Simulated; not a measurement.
**Run report: AlBSiNH₅, single-point calculation**

The run: single-point calculation of AlBSiNH₅. Method and program: RKS B3LYP-D4/def2-TZVPP.

The geometry comes from this level: PBE0-D4/def2-TZVP.

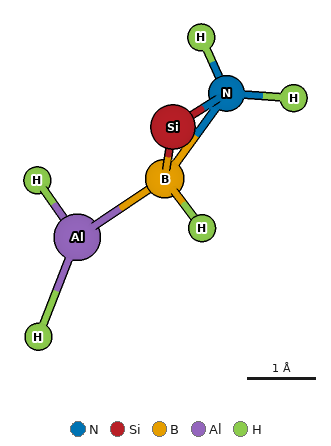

Figure 1. The structure as given in the input (ball-and-stick view, seen at a tilt). Sticks mark near contacts.

**Summary**

- outcome: converged
- total energy: −16723.6011 eV
- mean-field energy: −16723.2673 eV
- dispersion energy: −0.3337 eV
- SCF solution under orbital rotations: stable
- hardware: 2 threads of Arm Neoverse V1, 23 GiB of memory available, shared host
- wall time: 3.8 s (CPU time 7.3 s)
- peak memory: 0.45 GiB

**Input**
```yaml
crystal:
  periodic: [false, false, false]
  atoms:
    - {symbol: N, position_ang: [-1.136707, 0.537773, 1.267114]}
    - {symbol: Si, position_ang: [0.464511, 1.597291, 1.122376]}
    - {symbol: B, position_ang: [-0.291619, 0.246624, -0.008648]}
    - {symbol: Al, position_ang: [0.170812, -1.365773, -1.187285]}
    - {symbol: H, position_ang: [-2.064612, 0.931541, 1.191456]}
    - {symbol: H, position_ang: [-0.209393, 1.441158, -0.503859]}
    - {symbol: H, position_ang: [-1.130906, -0.194385, 1.963193]}
    - {symbol: H, position_ang: [-0.052909, -2.856100, -0.653525]}
    - {symbol: H, position_ang: [0.905871, -1.187167, -2.589769]}
basis:
  gaussian: {orbitals: def2-TZVPP}
hamiltonian: {xc: {name: B3LYP}, dispersion: d4}
```

Launch command:
```bash
dft run in.yaml --threads 2 --pin off --events-out ev --progress --plain --max-ram 4352MiB
```

**Log**
```
Functional definition: B3LYP
  name "B3LYP"
  cite "Stephens, Devlin, Chabalowski & Frisch, J. Phys. Chem. 98, 11623 (1994) doi:10.1021/j100096a001"
  cite "Becke, Phys. Rev. A 38, 3098 (1988) doi:10.1103/PhysRevA.38.3098"
  cite "Lee, Yang & Parr, Phys. Rev. B 37, 785 (1988) doi:10.1103/PhysRevB.37.785"
  cite "Vosko, Wilk & Nusair, Can. J. Phys. 58, 1200 (1980) doi:10.1139/p80-159"
  parameter a0 = 0.2
  parameter ax = 0.72
  parameter ac = 0.81
  exchange = (1 - a0 - ax)*slater_x + ax*b88_x + a0*exact_x
  correlation = (1 - ac)*vwn_rpa_c + ac*lyp_c
1203 factors; their error is unknown
mean field evaluation 1: about -16712.0960 eV, gradient 6.9e1 eV
mean field evaluation 2: about -16678.4845 eV, gradient 1.3e2 eV
mean field evaluation 4: about -16722.9823 eV, gradient 8.9e0 eV
mean field evaluation 8: about -16723.2508 eV, gradient 1.5e-1 eV
mean field evaluation 16: about -16723.2670 eV, gradient 1.1e-4 eV
mean field -16723.26701591 eV, -614.5687273971 hartree, gradient 2.5e-5 eV, S^2 0.000000; 0 other end points of the search recorded, 0 dependent functions left out
reference -16723.26730237 eV, -614.5687379243 hartree; 22, 22 occupied and 194, 194 virtual orbitals, 1203 factors
Total energy: -16723.60105125 eV, -614.5810029696 hartree
```
